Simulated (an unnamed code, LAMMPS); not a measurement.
**What do other settings change for amorphous Ge (61 atoms)?**

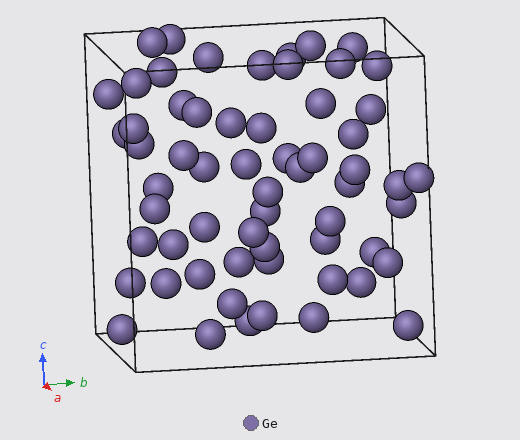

The cell (germanium purple).

Density of this cell: 5.68 g/cm³. The cell holds 61 atoms: 61 Ge. Cell: a = 10.897 Å, b = 10.897 Å, c = 10.897 Å, α = 90.0°, β = 90.0°, γ = 90.0°. 61 atoms (61 Ge) placed at random at 5.68 g/cm³, melted at 3500 K for 10 ps at fixed volume with the Tersoff potential (Tersoff, Phys. Rev. B 39, 5566 (1989)). Quenched from 3500 K to 100 K at 5 K/ps and fixed volume, held 5 ps, then minimised at fixed cell.

Geometry: as built.

Reference run: Kohn-Sham DFT, PBE, PAW (set soft_2), plane waves (unnamed code), cutoff 420 eV, Γ point, gaussian smearing of 0.025 eV.

| Property | Result |
| --- | --- |
| r.m.s. force component | 0.2814 eV/Å |
| pressure | 6.681 GPa |
| spacing of highest filled and lowest empty level | 0.0329 eV |
| SCF cycles | 12 |
| time | 2.3 min on 4 threads of AMD EPYC 9B45 (Zen 5), shared host |

Q: Estimate how much each variant changes the results, and its time and memory.
- support functions medium
- dispersion D3(BJ)+ATM
- cutoff 250 eV
- k-mesh 2×2×2
- cutoff 200 eV
- functional r2SCAN (500 eV)

Differences are against the plane-wave reference (Kohn-Sham DFT, PBE, PAW (set soft_2), plane waves), whose r.m.s. force component is 0.281 eV/Å. Energies are set beside the reference only for runs with its functional, potentials and electron count. The program adds a Pulay correction for the finite basis to its stress, so pressure follows the cutoff otherwise than in a code without one. Times are for 4 threads of AMD EPYC 9B45 (Zen 5), shared host. The reference's time includes Bader charges, ELF and grids, which some other runs skip.

```csv
run,"Δ force, r.m.s. (meV/Å)",share of r.m.s. force (%),Δ energy (meV/atom),Δ pressure (GPa),cycles,time,host memory (GiB)
reference,-,-,-,-,12,2.3 min,2.0
support functions medium,0.541,0.192,-1.49,0.0089,14,65 s,2.5
dispersion D3(BJ)+ATM,6.10,2.17,-,-2.22,12,11 s,2.0
cutoff 250 eV,46.1,16.4,1227,-0.499,13,5.5 s,1.2
k-mesh 2×2×2,192,68.2,-53.5,-0.860,10,1.7 min,5.7
cutoff 200 eV,209,74.4,8655,-0.533,14,4.8 s,0.98
functional r2SCAN (500 eV),99.2,35.3,-,-2.59,11,21 s,3.8
```

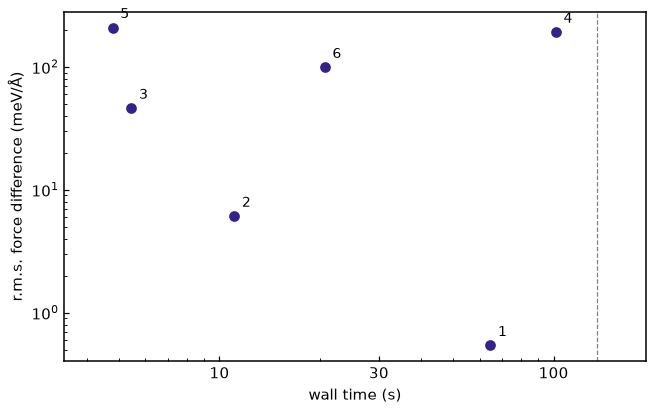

Force difference from the reference against wall time; the dashed line marks the reference's time. Points: 1 support functions medium; 2 dispersion D3(BJ)+ATM; 3 cutoff 250 eV; 4 k-mesh 2×2×2; 5 cutoff 200 eV; 6 functional r2SCAN (500 eV).

Among the changes of functional, dispersion, potentials or spin set against this reference, functional r2SCAN (500 eV) moves the forces most, by 99 meV/Å r.m.s. (35 %). Among numerical settings the force difference runs from 0.54 meV/Å (support functions medium) to 209 meV/Å (cutoff 200 eV). The tighter setting k-mesh 2×2×2 moves forces by 68 %, so the reference isn't converged in that respect. Differences between support functions and plane waves include what basis error the plane-wave run still has. 

[Logs are printed without paths, hosts, clocks, repeated set-up lines and the standing remarks that a program may print on its own settings, such as how far it seeks lower states.]

[Hosts, paths, dates, database ids (printed as entryN), source tags and the programs' standing remarks are cut or masked in the printed files.]
